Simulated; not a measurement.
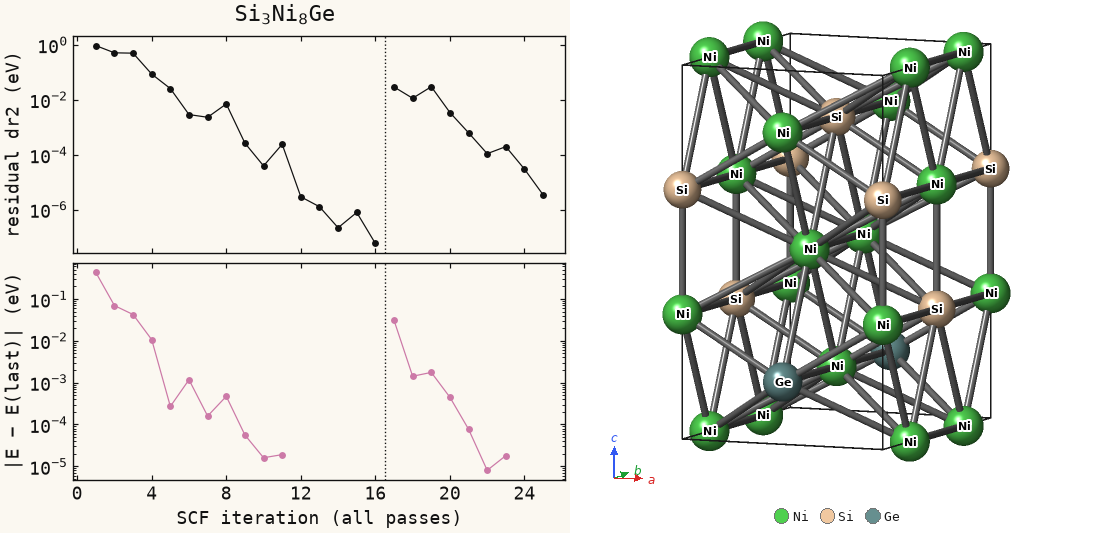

Beside the plot: the structure in its conventional cell.

The plot shows the SCF iterations of a calculation: density residual dr2, distance of the Harris–Foulkes energy from its last value in each pass. Each stretch between dotted lines is the SCF of one geometry step of a relaxation. Energy differences below 3 × 10⁻⁶ eV aren't drawn. The starting density is a sum of atomic densities corrected by a trained network.

System: Si3Ni8Ge (Pmm2, 12 atoms in the cell).
Method: DFT r2SCAN, scalar-relativistic, plane waves, PAW; cutoff 500 eV, 10×8×6 k-mesh, Gaussian smearing of 0.1 eV, no spin polarisation.

> How did this run end?

It was still iterating, at step 25, when the time limit ended it. There are 2 passes, of 16 and 9 iterations. In pass 2, the residual is still falling at the last step (down to 3 × 10⁻⁶).

Timing: the r2SCAN cell relaxation behind this (12 atoms in its input) was stopped at its time limit after 7 min of wall time on 2 threads of Intel Xeon Platinum 8259CL (Skylake/Cascade Lake), with a peak memory of 1.8 GiB. The host was shared with other jobs. The program was a development build.
